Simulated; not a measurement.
**FeNi3: which magnetic order is lowest**

Does FeNi3 prefer parallel or opposed moments?

Method: LDA; plane-wave spin-polarised DFT, collinear, default PAW files, self-consistent single point.

## Step 1: Set-up

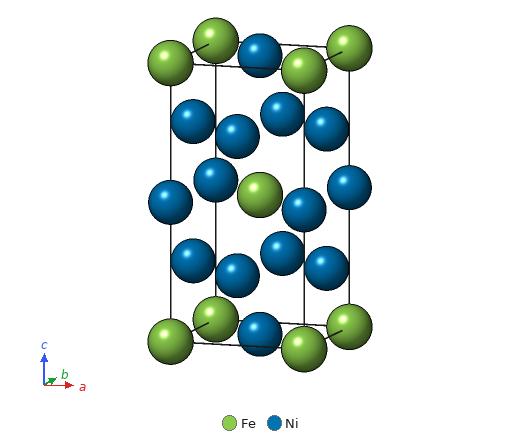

The cell as given, slightly off an axis (iron green, nickel blue). This picture shows the conventional cell, with its axes. Some periodic images of atoms are drawn too.

## Step 2: Start 1: ferro ++++

The density is converged from the given moments; the state reached depends on that start.

All moments start parallel, the simplest order.

Contents of input.yaml:

```yaml
crystal:
  lattice:
    - [-1.766979, 1.766979, 3.539592]
    - [1.766979, -1.766979, 3.539592]
    - [1.766979, 1.766979, -3.539592]
  atoms:
    - { symbol: Fe, position: [0.0, 0.0, 0.0], spin: 2.8 }
    - { symbol: Ni, position: [0.5, 0.5, 0.0], spin: 1.0 }
    - { symbol: Ni, position: [0.75, 0.25, 0.5], spin: 1.0 }
    - { symbol: Ni, position: [0.25, 0.75, 0.5], spin: 1.0 }
magnetization:
  spin_polarized: true
kpoints:
  mp_grid: { grid: [16, 16, 16] }
hamiltonian:
  xc: lda
scf:
  occupations: { method: fermi_dirac, width: 0.1 }
  lower_state_search: "off"
checkpoint:
  write: ground.run
  compress: false
  write_wavefunctions: false
  write_every: 100000
```

Launch:

```sh
> dft run input.yaml --threads 4 --pin off --max-ram 8192MiB --backend cpu --events-out ev --progress --plain --runs-dir out
```

Numbers of over 12 decimals in the logs are rounded to 6 here.

Output:

```text
Engine: dft, aarch64-unknown-linux-gnu
Pseudopotentials: kind: paw
Pseudopotential: Fe, paw, valence charge 16, recommended cutoff 420 eV (normal), Fe.paw
Pseudopotential: Ni, paw, valence charge 18, recommended cutoff 420 eV (normal), Ni.paw
Functional definition: SPW92
  exchange = slater_x
  correlation = pw_c
Crystal: 4 atoms, lattice volume = 44.205 Å³
Basis set: ecut = 420 eV, 819 PW (Γ)
Bands: 46, of which v1, the nominal top of the filled ones, is band 35 counted from 1 (34 counted from 0)
Symmetry: 16 space group operations
Space group: I4/mmm (ITA 139), of the structure as read, at distance tolerance 3.5e-5 Å
Magnetic group: BNS 139.531 (UNI 1191), of the structure as read, at distance tolerance 3.5e-5 Å
k-points: 349 of 4096
Non-local potential: Fe, projectors of the file, l = 0: 3, l = 1: 2, l = 2: 3, l = 3: 1
Non-local potential: Ni, projectors of the file, l = 0: 3, l = 1: 2, l = 2: 3, l = 3: 1
PAW form: soft (Blöchl's): semilocal exchange-correlation on the pseudo side does not see the compensation charge
PAW frozen core: Fe, regenerated for the run's functional, and the local potential with it (the file was generated under x = pbe(κ = 0.804, μ = 0.219515), c = pbe(β = 0.066725))
PAW frozen core: Ni, regenerated for the run's functional, and the local potential with it (the file was generated under x = pbe(κ = 0.804, μ = 0.219515), c = pbe(β = 0.066725))
PAW one-centre angular grid: Fe, 590 points (default); XC on 64 Gauss nodes
PAW one-centre angular grid: Ni, 590 points (default); XC on 64 Gauss nodes
Initial density: superposition of atomic densities (chi_scale 0.1, normalization cell)
Starting moments: Σ|m| = 5.8 μB on 4 of 4 sites
Initial wavefunctions: pseudopotential atomic-orbital guess
Functional: x = slater, c = lda
SCF iter   1: F=—  HF=-21740.367195 eV  |F-HF|=—  |Δ(HF+E_count)|=         —  Δρ=1.05e-1 (↑4.03e-2 ↓1.05e-1)  dr2=6.78e0  dr2_m=9.93e-1  M=4.454 μB ∫|m|=4.619 μB  β_m=0.30  ethr=3.10e-3  ⟨swp⟩=4.9  Hψ=99709  notcnv=0  defer=704
preconditioner: auto → Kerker (q_TF=auto, 2.946 Å⁻¹)  [metal: Δε(μ)=0.003 eV  Ē_g=9.542 eV  σ=0.100 eV  W_gap=0.01  n_scr=14 (ndim 8)  ℏωp=34.4 eV  f_vac=0.000  D(μ)=3.74/eV (n_scr^D=36)]
spin=Collinear: Kerker preconditioning applied to the charge; magnetization (m = ρ↑ − ρ↓) channel mixes plain (no charge-response kernel on spin).
SCF iter   2: F=—  HF=-21740.670501 eV  |F-HF|=—  |Δ(HF+E_count)|=   3.03e-1  Δρ=1.20e-1 (↑4.71e-2 ↓1.20e-1)  dr2=1.09e1  dr2_m=6.05e-1  M=4.607 μB ∫|m|=4.800 μB  β_m=0.30  ethr=3.10e-3  ⟨swp⟩=2.9  Hψ=58613  notcnv=0  defer=1732
SCF iter   3: F=—  HF=-21740.185889 eV  |F-HF|=—  |Δ(HF+E_count)|=   4.85e-1  Δρ=5.64e-2 (↑1.10e-2 ↓5.64e-2)  dr2=1.11e0  dr2_m=4.13e-1  M=4.523 μB ∫|m|=4.766 μB  β_m=0.30  ethr=3.10e-3  ⟨swp⟩=3.0  Hψ=48442  notcnv=0  defer=1731
SCF iter   4: F=—  HF=-21740.176186 eV  |F-HF|=—  |Δ(HF+E_count)|=   9.70e-3  Δρ=3.48e-2 (↑8.54e-3 ↓3.48e-2)  dr2=3.59e-1  dr2_m=1.79e-1  M=4.525 μB ∫|m|=4.791 μB  β_m=0.30  ethr=1.58e-3  ⟨swp⟩=1.9  Hψ=39666  notcnv=0  defer=1727
SCF iter   5: F=—  HF=-21740.179609 eV  |F-HF|=—  |Δ(HF+E_count)|=   3.42e-3  Δρ=2.34e-2 (↑7.04e-3 ↓2.34e-2)  dr2=1.58e-1  dr2_m=8.50e-2  M=4.509 μB ∫|m|=4.793 μB  β_m=0.30  ethr=5.12e-4  ⟨swp⟩=2.0  Hψ=33911  notcnv=0  defer=1737
SCF iter   6: F=—  HF=-21740.182620 eV  |F-HF|=—  |Δ(HF+E_count)|=   3.01e-3  Δρ=1.14e-2 (↑1.14e-2 ↓8.18e-3)  dr2=1.34e-1  dr2_m=5.00e-3  M=4.516 μB ∫|m|=4.812 μB  β_m=0.30  ethr=2.26e-4  ⟨swp⟩=2.2  Hψ=39071  notcnv=0  defer=1737
SCF iter   7: F=—  HF=-21740.183684 eV  |F-HF|=—  |Δ(HF+E_count)|=   1.06e-3  Δρ=9.12e-3 (↑9.12e-3 ↓2.82e-3)  dr2=4.50e-2  dr2_m=7.03e-3  M=4.506 μB ∫|m|=4.814 μB  β_m=0.30  ethr=1.92e-4  ⟨swp⟩=1.4  Hψ=31634  notcnv=0  defer=1735
SCF iter   8: F=—  HF=-21740.183679 eV  |F-HF|=—  |Δ(HF+E_count)|=   4.62e-6  Δρ=5.85e-3 (↑5.85e-3 ↓5.11e-3)  dr2=3.26e-4  dr2_m=1.21e-2  M=4.499 μB ∫|m|=4.817 μB  β_m=0.30  ethr=6.43e-5  ⟨swp⟩=1.0  Hψ=30369  notcnv=0  defer=1735
SCF iter   9: F=—  HF=-21740.185237 eV  |F-HF|=—  |Δ(HF+E_count)|=   1.56e-3  Δρ=4.68e-3 (↑4.68e-3 ↓4.36e-3)  dr2=1.11e-4  dr2_m=8.23e-3  M=4.494 μB ∫|m|=4.819 μB  β_m=0.30  ethr=4.65e-7  ⟨swp⟩=2.0  Hψ=44670  notcnv=0  defer=1735
SCF iter  10: F=—  HF=-21740.186384 eV  |F-HF|=—  |Δ(HF+E_count)|=   1.15e-3  Δρ=4.15e-3 (↑3.60e-3 ↓4.15e-3)  dr2=2.00e-4  dr2_m=6.07e-3  M=4.491 μB ∫|m|=4.821 μB  β_m=0.30  ethr=1.59e-7  ⟨swp⟩=2.0  Hψ=54236  notcnv=0  defer=1735
[...]
spin-set hold released at iteration 10 (site moments contracting): the magnetisation degrees of freedom join the quasi-Newton model from the next iteration; the mixer history was flushed
[...]
SCF iter  13: F=—  HF=-21740.187845 eV  |F-HF|=—  |Δ(HF+E_count)|=   2.38e-3  Δρ=1.65e-3 (↑1.65e-3 ↓1.32e-3)  dr2=3.43e-5  dr2_m=8.89e-4  M=4.482 μB ∫|m|=4.822 μB  β_m=0.56  ethr=1.59e-7  ⟨swp⟩=2.3  Hψ=59185  notcnv=0  defer=1736
SCF iter  14: F=—  HF=-21740.188058 eV  |F-HF|=—  |Δ(HF+E_count)|=   2.13e-4  Δρ=4.82e-4 (↑2.68e-4 ↓4.82e-4)  dr2=1.49e-4  dr2_m=1.00e-5  M=4.477 μB ∫|m|=4.821 μB  β_m=0.56  ethr=4.90e-8  ⟨swp⟩=2.0  Hψ=54898  notcnv=0  defer=1735
SCF iter  15: F=—  HF=-21740.188063 eV  |F-HF|=—  |Δ(HF+E_count)|=   4.69e-6  Δρ=5.81e-4 (↑1.89e-4 ↓5.81e-4)  dr2=1.97e-4  dr2_m=1.70e-5  M=4.476 μB ∫|m|=4.820 μB  β_m=0.43  ethr=4.90e-8  ⟨swp⟩=2.0  Hψ=52031  notcnv=0  defer=1735
SCF iter  16: F=—  HF=-21740.188053 eV  |F-HF|=—  |Δ(HF+E_count)|=   9.63e-6  Δρ=1.54e-4 (↑9.84e-5 ↓1.54e-4)  dr2=1.96e-5  dr2_m=8.14e-7  M=4.477 μB ∫|m|=4.820 μB  β_m=0.46  ethr=4.90e-8  ⟨swp⟩=2.0  Hψ=40449  notcnv=0  defer=1735
SCF iter  17: F=—  HF=-21740.188052 eV  |F-HF|=—  |Δ(HF+E_count)|=   9.06e-7  Δρ=8.57e-5 (↑5.85e-5 ↓8.57e-5)  dr2=5.33e-6  dr2_m=5.62e-7  M=4.476 μB ∫|m|=4.819 μB  β_m=0.55  ethr=2.80e-8  ⟨swp⟩=1.0  Hψ=30397  notcnv=0  defer=1735
SCF iter  18: F=—  HF=-21740.188052 eV  |F-HF|=—  |Δ(HF+E_count)|=   2.22e-7  Δρ=6.65e-5 (↑2.38e-5 ↓6.65e-5)  dr2=3.09e-6  dr2_m=2.97e-7  M=4.476 μB ∫|m|=4.819 μB  β_m=0.78  ethr=7.61e-9  ⟨swp⟩=1.0  Hψ=30400  notcnv=0  defer=1735
SCF iter  19: F=—  HF=-21740.188052 eV  |F-HF|=—  |Δ(HF+E_count)|=   1.26e-7  Δρ=8.04e-5 (↑2.58e-5 ↓8.04e-5)  dr2=4.57e-6  dr2_m=3.42e-7  M=4.476 μB ∫|m|=4.819 μB  β_m=0.79  ethr=4.42e-9  ⟨swp⟩=1.0  Hψ=30364  notcnv=0  defer=1735
iter 20 met the thresholds in force, and the SCF goes on: an eigenvalue changes by 0.55 meV, over its tolerance of 0.50 meV (output.eigenvalues, Limitations)
SCF iter  20: F=-21740.188052 eV  HF=-21740.188052 eV  |F-HF|=1.20e-8  |Δ(HF+E_count)|=   2.20e-7  Δρ=4.52e-6 (↑1.98e-6 ↓4.52e-6)  dr2=1.11e-8  dr2_m=1.80e-9  M=4.476 μB ∫|m|=4.819 μB  β_m=0.89  ethr=1.43e-10  ⟨swp⟩=2.0  Hψ=74715  notcnv=0
SCF iter  21: F=-21740.188052 eV  HF=-21740.188052 eV  |F-HF|=3.04e-9  |Δ(HF+E_count)|=  4.18e-10  Δρ=2.38e-6 (↑4.55e-7 ↓2.38e-6)  dr2=3.52e-9  dr2_m=3.98e-10  M=4.476 μB ∫|m|=4.819 μB  ethr=1.59e-11  ⟨swp⟩=1.1  Hψ=67620  notcnv=0
SCF 1 converged in 21 iterations: F = -21740.188052 eV  dr2 = 3.52e-9
  greatest PAW one-centre occupation: 1.003 electrons in one spin orbital (limit 2), on the Fe atom at site 0 (counted from 0), in its partial waves of l = 1
SCF converged after 21 iterations
an eigenvalue changed by more than its tolerance at an iteration that met the thresholds in force, so the SCF went on 1 time: the last check found none over its tolerance
Magnetization: 4.4761 μB (37.2380 up, 32.7620 down)
Absolute magnetization: 4.8215 μB (∫|ρ↑−ρ↓|, with the PAW one-centre terms)
Spin contamination: 0.1058 ħ² per cell (⟨S²⟩ above its minimum at these occupations)
Per-site moments (μB) at R_I (Å): [(2.727778, 1.030790), (0.600145, 1.030790), (0.620948, 1.030790), (0.620948, 1.030790)]
Free energy (F): -21740.188052 eV
Harris-Foulkes:  -21740.188052 eV  (|F-HF|=3.04e-9)
Internal energy: -21740.051194 eV  (E = F + TS)
E sigma→0 (E₀):  -21740.119623 eV
Entropy (-TS):   -0.136858 eV (-34.215 meV/atom)
Fermi energy:    17.832764 eV
--- Per-component energies (eV) ---
  E_band       = -1084.177493
  E_kinetic    = 1197.812013
  E_local      = -12458.439882  (includes V_loc(G=0)·N_el)
  E_nonlocal   = 2138.529816
  E_hartree    = 5195.556038
  E_xc         = -370.504053
  E_vxc        = -479.586997  (∫ρ·V_xc dr)
  E_paw        = -5994.221592  (= ΣΔE_a)
  E_vpaw       = -1873.606808  (= ΣTr[D̂ρ^β])
  E_aug_tail   = 0.001881  (compensation charges beyond the density's cutoff)
  E_ewald      = -11450.489312
  E_core_change = 1.703897  (= ΣΔE_core)
  E_smearing   = -0.136858  (= −TS)
  E_closure    = -0.000000  (closes the sum)
  Σ components = -21740.188052   (vs F -21740.188052, Δ=0.00e0)
```

The job ended after 34 s (4 threads of Arm Neoverse V2, shared host; peak memory 1.1 GiB).

Site moment by atom:

```tsv
atom	site moment (μB)
Fe1	2.73
Ni2	0.60
Ni3	0.62
Ni4	0.62
```

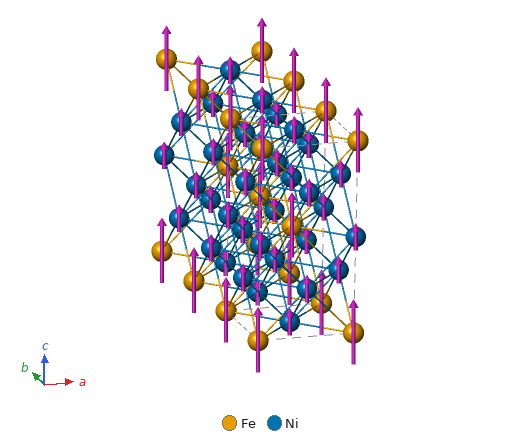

Site moment as arrows, the longest 2.73 μB. Up and down stand for the sign. Arrows give size and sign along the axis of quantisation, drawn up and down the page. Each arrow also spans its atom, so small moments look longer than they are. 1×3×1 conventional cells are drawn. Some periodic images of atoms are drawn too.

The run ends ferromagnetic, with moments up to 2.73 μB.

## Step 3: Order 2, typed as ferri +−−−

Opposed moments come next; the k mesh has the same density, so that energies compare.

input.yaml, the sections that differ from step 2:

```yaml
crystal:
  lattice:
    - [-1.766979, 1.766979, 3.539592]
    - [1.766979, -1.766979, 3.539592]
    - [1.766979, 1.766979, -3.539592]
  atoms:
    - { symbol: Fe, position: [0.0, 0.0, 0.0], spin: 2.8 }
    - { symbol: Ni, position: [0.5, 0.5, 0.0], spin: -1.0 }
    - { symbol: Ni, position: [0.75, 0.25, 0.5], spin: -1.0 }
    - { symbol: Ni, position: [0.25, 0.75, 0.5], spin: -1.0 }
# magnetization, kpoints, hamiltonian, scf, checkpoint: as in step 2
```

Output:

```text
[...]
Crystal: 4 atoms, lattice volume = 44.205 Å³
Basis set: ecut = 420 eV, 819 PW (Γ)
Bands: 46, of which v1, the nominal top of the filled ones, is band 35 counted from 1 (34 counted from 0)
Symmetry: 16 space group operations
[...]
k-points: 349 of 4096
[...]
Starting moments: Σ|m| = 5.8 μB on 4 of 4 sites
[...]
SCF iter   1: F=—  HF=-21739.957660 eV  |F-HF|=—  |Δ(HF+E_count)|=         —  Δρ=1.41e-1 (↑1.41e-1 ↓1.04e-1)  dr2=1.07e1  dr2_m=3.82e0  M=2.551 μB ∫|m|=3.597 μB  β_m=0.30  ethr=3.10e-3  ⟨swp⟩=4.7  Hψ=100070  notcnv=0  defer=888
[...]
SCF iter  22: F=-21740.188052 eV  HF=-21740.188052 eV  |F-HF|=1.51e-8  |Δ(HF+E_count)|=   6.50e-8  Δρ=4.85e-6 (↑2.09e-6 ↓4.85e-6)  dr2=1.48e-8  dr2_m=1.87e-9  M=4.476 μB ∫|m|=4.819 μB  ethr=1.43e-10  ⟨swp⟩=2.0  Hψ=87876  notcnv=0
SCF 1 converged in 22 iterations: F = -21740.188052 eV  dr2 = 1.48e-8
[...]
SCF converged after 22 iterations
Magnetization: 4.4760 μB (37.2380 up, 32.7620 down)
Absolute magnetization: 4.8215 μB (∫|ρ↑−ρ↓|, with the PAW one-centre terms)
[...]
Per-site moments (μB) at R_I (Å): [(2.727801, 1.030790), (0.600127, 1.030790), (0.620936, 1.030790), (0.620936, 1.030790)]
Free energy (F): -21740.188052 eV
[...]
Internal energy: -21740.051196 eV  (E = F + TS)
E sigma→0 (E₀):  -21740.119624 eV
Entropy (-TS):   -0.136856 eV (-34.214 meV/atom)
Fermi energy:    17.832745 eV
[...]
```

The job ended after 34 s (4 threads; peak memory 1.1 GiB; 2.2 min of CPU time).

Site moment by atom:

```tsv
atom	site moment (μB)
Fe1	2.73
Ni2	0.60
Ni3	0.62
Ni4	0.62
```

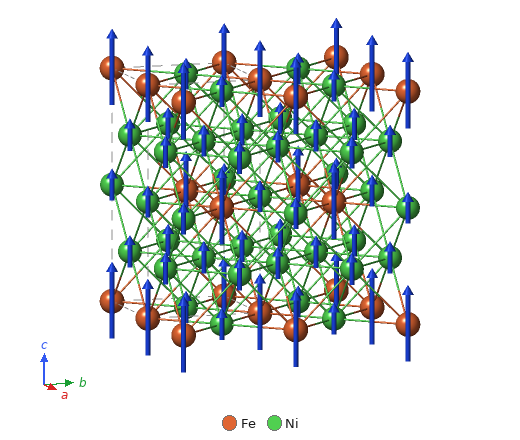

Site moment as arrows, the longest 2.73 μB. Up and down stand for the sign. Arrows give size and sign along the axis of quantisation, drawn up and down the page. Each arrow also spans its atom, so small moments look longer than they are. 2×2×1 conventional cells are drawn. Some periodic images of atoms are drawn too.

The run ends ferromagnetic, with moments up to 2.73 μB; some typed moments turned over.

## Step 4: Run 3 (antiferro q=(0,0,1/2) +−+−+−+−)

Wavevectors q are in fractions of the reciprocal vectors of the first cell as typed.

The cell is doubled to 8 atoms to hold this order.

input.yaml, the sections that differ from step 3:

```yaml
crystal:
  lattice:
    - [-1.766979, 1.766979, 3.539592]
    - [1.766979, -1.766979, 3.539592]
    - [3.533958, 3.533958, -7.079184]
  atoms:
    - { symbol: Fe, position: [0.0, 0.0, 0.0], spin: 2.8 }
    - { symbol: Fe, position: [0.0, 0.0, 0.5], spin: -2.8 }
    - { symbol: Ni, position: [0.5, 0.5, 0.0], spin: 1.0 }
    - { symbol: Ni, position: [0.5, 0.5, 0.5], spin: -1.0 }
    - { symbol: Ni, position: [0.75, 0.25, 0.25], spin: 1.0 }
    - { symbol: Ni, position: [0.75, 0.25, 0.75], spin: -1.0 }
    - { symbol: Ni, position: [0.25, 0.75, 0.25], spin: 1.0 }
    - { symbol: Ni, position: [0.25, 0.75, 0.75], spin: -1.0 }
kpoints:
  mp_grid: { grid: [16, 16, 8] }
# magnetization, hamiltonian, scf, checkpoint: as in step 3
```

Output:

```text
[...]
Crystal: 8 atoms, lattice volume = 88.411 Å³
Basis set: ecut = 420 eV, 1711 PW (Γ)
Bands: 91, of which v1, the nominal top of the filled ones, is band 70 counted from 1 (69 counted from 0)
Symmetry: 4 space group operations
[...]
k-points: 333 of 2048 (time reversal used)
[...]
Starting moments: Σ|m| = 11.6 μB on 8 of 8 sites
[...]
Per-site moments (μB) at R_I (Å): [(2.624860, 1.030790), (-2.624860, 1.030790), (0.153388, 1.030790), (-0.153388, 1.030790), (2.4184177735254182e-5, 1.030790), (-2.4184177735375612e-5, 1.030790), (2.4184177735014722e-5, 1.030790), (-2.418417773516412e-5, 1.030790)]
Free energy (F): -43479.867302 eV
[...]
Internal energy: -43479.457608 eV  (E = F + TS)
E sigma→0 (E₀):  -43479.662455 eV
Entropy (-TS):   -0.409694 eV (-51.212 meV/atom)
Fermi energy:    17.806306 eV
[...]
[key lines of the parts left out:]
SCF converged after 23 iterations
Magnetization: 0.0000 μB (70.0000 up, 70.0000 down)
```

It took 2.5 min on 4 threads; peak memory 2.7 GiB; 10 min of CPU time.

(Continued in part 2 of 2.)

[Logs and program files are shortened in this print: banners, set-up blocks, solver, clock and traceback lines can be left out without a mark of their own.]

[Logs are printed without paths, hosts, clocks, repeated set-up lines and the standing remarks that a program may print on its own settings, such as how far it seeks lower states.]

[Hosts, paths, dates, database ids (printed as entryN), source tags and the programs' standing remarks are cut or masked in the printed files.]

[Where a cell is said to come from a database of computed structures, the database is the Materials Project.]
